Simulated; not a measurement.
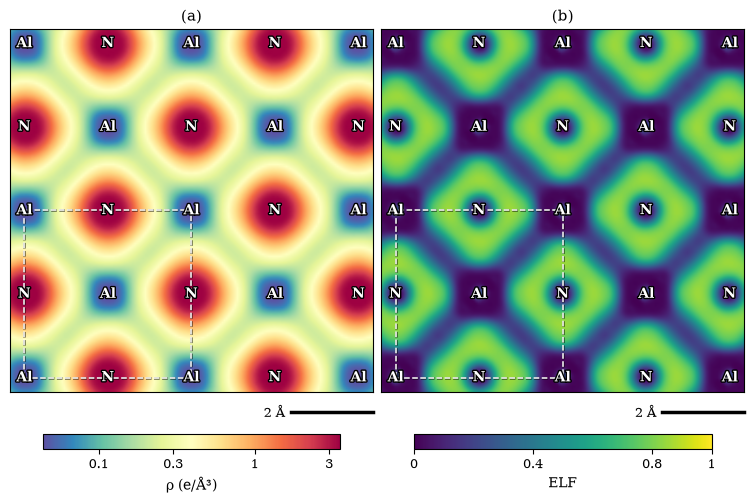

The picture shows: AlN. (a) valence pseudo-density; (b) electron localisation function on the (010) plane of the conventional cell.

Space group Fm-3m; a structure from a database of computed crystals, not necessarily the ambient phase; PAW files of the earlier set (soft_1).

Method: DFT PBE, scalar-relativistic, plane waves, PAW.

The density is the valence pseudo-density of a PAW calculation; it isn't the true density close to the nuclei.

### Read the bonding off the picture.

Atoms in the plane: Al and N.
Al–N (2.03 Å): the density is about 0.51 e/Å³ at the midpoint; the ELF peaks at about 0.85 in the valence shell of N, 0.8 Å from its nucleus, and is about 0.80 at the midpoint.
Between the atoms the lowest density in this plane is 0.2 e/Å³.

### Metal or insulator at this level of theory?

It is gapped, with a Kohn–Sham gap of 4.4 eV on the k-point mesh (the band edges may lie off the mesh, which would make the gap smaller).

Cost: the PBE single point behind this (2 atoms in its input) took 2 s of wall time on one thread of Arm Neoverse N1, with a peak memory of 0.25 GiB. The host was shared, so the time is rough. The program was a development build.
